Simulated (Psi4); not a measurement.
# SVWN5/cc-pVTZ run of AsH3 (arsine)

Aim: the vertical ionisation energy of AsH3 (arsine) at SVWN5/cc-pVTZ, from 2 runs. 

Program for the calculation: Psi4 1.11.

**Experimental background.**

NIST CCCBDB quotes, for the gas: dipole moment 0.2 D.

The runs below are set against these values where they give the same quantity.

**1. The structure to begin with**

The species is AsH3 (4 atoms), meant as a singlet with charge 0. As SMILES, `[AsH3]`. Geometry: relaxed at PBE0-D4/def2-TZVP.

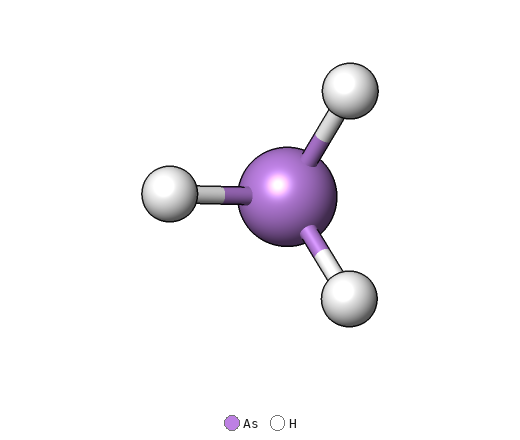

The structure, seen from a chosen angle (arsenic purple, hydrogen white).

**2. A single-point energy at SVWN5/cc-pVTZ**

Contents of calc.py:

```python
import psi4

psi4.set_memory(1600000000)
psi4.set_num_threads(1)
psi4.set_output_file('psi4.out', False)

mol = psi4.geometry("""
0 1
As
H 1 1.521686
H 1 1.521665 2 91.98507
H 1 1.52171 3 91.98753 2 92.058
symmetry c1
no_reorient
no_com
""")

psi4.set_options({
    'basis': 'cc-pVTZ',
    'reference': 'rks',
    'puream': True,
    'e_convergence': 1e-09,
    'd_convergence': 1e-08,
    'scf_type': 'pk',
    'dft_radial_points': 99,
    'dft_spherical_points': 590,
})

energy_value, wavefunction = psi4.energy('scf', dft_functional={"name": "SVWN5", "x_functionals": {"LDA_X": {}}, "c_functionals": {"LDA_C_VWN": {}}}, return_wfn=True)
psi4.oeprop(wavefunction, 'WIBERG_LOWDIN_INDICES', 'MAYER_INDICES', 'LOWDIN_CHARGES', title='SCF')
print('E =', round(energy_value, 9))
```

Started as:

```
$ python calc.py
```

psi4.out:

```text
[...]
  Running in c1 symmetry.
[...]
  Nuclear repulsion =   35.153178369028240
[...]
  Multiplicity = 1
[...]
  Nalpha       = 18
  Nbeta        = 18
[...]
    Number of basis functions: 85
[...]
   @RKS iter   1: -2233.18828727431037   -1.71233e+00   2.58405e-02 DIIS/ADIIS
[...]
   @RKS iter   9: -2234.39135972815848   -2.00089e-11   7.24000e-09 DIIS
[...]
    Orbital Energies [Eh]
    ---------------------
    Doubly Occupied:
       1A   -423.360637     2A    -53.123159     3A    -47.563675
       4A    -47.563675     5A    -47.562241     6A     -6.701376
       7A     -4.823450     8A     -4.823450     9A     -4.819048
      10A     -1.518222    11A     -1.518222    12A     -1.514967
      13A     -1.514967    14A     -1.513052    15A     -0.587385
      16A     -0.331421    17A     -0.331418    18A     -0.250667
[...]
  @RKS Final Energy: -2234.39135972815848
   => Energetics <=
    Nuclear Repulsion Energy =             35.1531783690282396
    One-Electron Energy =               -3185.6797856621769824
    Two-Electron Energy =                 996.8910492197370559
    DFT Exchange-Correlation Energy =     -80.7558016547469748
    Empirical Dispersion Energy =           0.0000000000000000
    VV10 Nonlocal Energy =                  0.0000000000000000
    Total Energy =                      -2234.3913597281584771
[...]
 Multipole Moments:
 ------------------------------------------------------------------------------------
     Multipole            Electronic (a.u.)      Nuclear  (a.u.)        Total (a.u.)
 ------------------------------------------------------------------------------------
 L = 1.  Multiply by 2.5417464519 to convert [e a0] to [Debye]
 Dipole X            :          1.4276708           -1.5351645           -0.1074937
 Dipole Y            :         -1.3772109            1.4809244            0.1037135
 Dipole Z            :         -1.3303593            1.4305289            0.1001696
 Magnitude           :                                                    0.1798481
[...]
```

The script printed:

```text
E = -2234.391359728
```

Run time: 42 s. Hardware: 1 thread of AMD EPYC, shared host; peak memory 1.2 GiB.

**3. The doublet cation: energy and forces at USVWN5/cc-pVTZ**

Contents of input.inp:

```
memory 1.6 GB

molecule system {
  1 2
  As    -0.40780290     0.92143046    -0.65384524
  H      0.66121517     1.19109438     2.00197586
  H     -2.01822750    -1.33320178     0.11546227
  H      1.76481523    -0.77951203    -1.46359288
  units au
  symmetry c1
}

set basis cc-pVTZ
set reference uks
set puream true
set e_convergence 1e-09
set d_convergence 1e-08
set scf_type pk
set dft_radial_points 99
set dft_spherical_points 590
set maxiter 100

energy_value, wavefunction = gradient('scf', dft_functional={"name": "SVWN5", "x_functionals": {"LDA_X": {}}, "c_functionals": {"LDA_C_VWN": {}}}, return_wfn=True)
oeprop(wavefunction, 'WIBERG_LOWDIN_INDICES', 'DIPOLE', 'LOWDIN_CHARGES', title='SCF')
print_variables()
```

Started as:

```
$ psi4 -n 1 input.inp input.out
```

input.out:

```text
[...]
  Running in c1 symmetry.
[...]
  Nuclear repulsion =   35.153177912119610
[...]
  Multiplicity = 2
[...]
  Nalpha       = 18
  Nbeta        = 17
[...]
    Number of basis functions: 85
[...]
   @UKS iter   1: -2233.08955722405744   -1.61360e+00   2.39515e-02 ADIIS/DIIS
[...]
   @UKS iter   9: -2234.00227612991011   -9.54969e-12   7.15703e-09 DIIS
[...]
   @S^2 Observed:                7.509501366E-01
[...]
    Orbital Energies [Eh]
    ---------------------
    Alpha Occupied:
       1A   -423.696551     2A    -53.456787     3A    -47.898900
       4A    -47.896386     5A    -47.896386     6A     -7.035729
       7A     -5.160917     8A     -5.154198     9A     -5.154198
      10A     -1.853358    11A     -1.852642    12A     -1.852642
      13A     -1.846538    14A     -1.846538    15A     -0.894581
      16A     -0.616198    17A     -0.616194    18A     -0.573952
    Alpha Virtual:
      19A     -0.282430    20A     -0.282426    21A     -0.227818
      22A     -0.083539    23A     -0.071056    24A     -0.071056
      25A     -0.058337    26A     -0.058335    27A     -0.048128
[...]
  @UKS Final Energy: -2234.00227612991011
   => Energetics <=
    Nuclear Repulsion Energy =             35.1531779121196095
    One-Electron Energy =               -3173.9912100563105923
    Two-Electron Energy =                 985.3085949642754713
    DFT Exchange-Correlation Energy =     -80.4728389499946246
    Empirical Dispersion Energy =           0.0000000000000000
    VV10 Nonlocal Energy =                  0.0000000000000000
    Total Energy =                      -2234.0022761299101148
[...]
  -Total Gradient:
     Atom            X                  Y                   Z
    ------   -----------------  -----------------  -----------------
       1       -0.016762123305     0.037853434380    -0.026856803171
       2        0.002435959618    -0.021595601491    -0.001735052920
       3        0.018494310310    -0.006464820589     0.009566779335
       4       -0.004168252147    -0.009792792779     0.019024957281
[...]
 Multipole Moments:
 ------------------------------------------------------------------------------------
     Multipole            Electronic (a.u.)      Nuclear  (a.u.)        Total (a.u.)
 ------------------------------------------------------------------------------------
 L = 1.  Multiply by 2.5417464519 to convert [e a0] to [Debye]
 Dipole X            :         -0.7563672            0.8719188            0.1155516
 Dipole Y            :          1.7091091           -1.9702011           -0.2610920
 Dipole Z            :         -1.2127270            1.3979791            0.1852522
 Magnitude           :                                                    0.3403521
[...]
```

Wall time 2 min (1 thread of AMD EPYC, shared host); peak memory 1.2 GiB.

**4. Outcome**

Level: SVWN5/cc-pVTZ.

| quantity | value |
| --- | --- |
| singlet AsH3: total energy | -2234.39136 Eh |
| singlet AsH3: dipole moment | 0.46 D |
| singlet AsH3: HOMO energy | -6.82 eV |
| singlet AsH3: LUMO energy | -0.39 eV |
| singlet AsH3: HOMO–LUMO gap | 6.43 eV |
| doublet cation: total energy | -2234.00228 Eh |
| doublet cation: HOMO energy (highest over α and β) | -15.62 eV |
| doublet cation: LUMO energy (lowest over α and β) | -14.38 eV |
| doublet cation: ⟨S²⟩ | 0.751 |
| doublet cation: largest force on an atom | 2.538 eV/Å |
| vertical ionisation energy (to the doublet cation) | 10.588 eV |

**Reading.** Removing an electron at fixed nuclei costs 10.59 eV (244 kcal/mol). −ε(HOMO) before ionisation, 6.82 eV, is 3.77 eV below this ionisation energy. At SVWN5/cc-pVTZ: Experiment gives 0.20 D for the dipole moment (NIST CCCBDB), so the computed value is 0.26 D (129 %) too high.
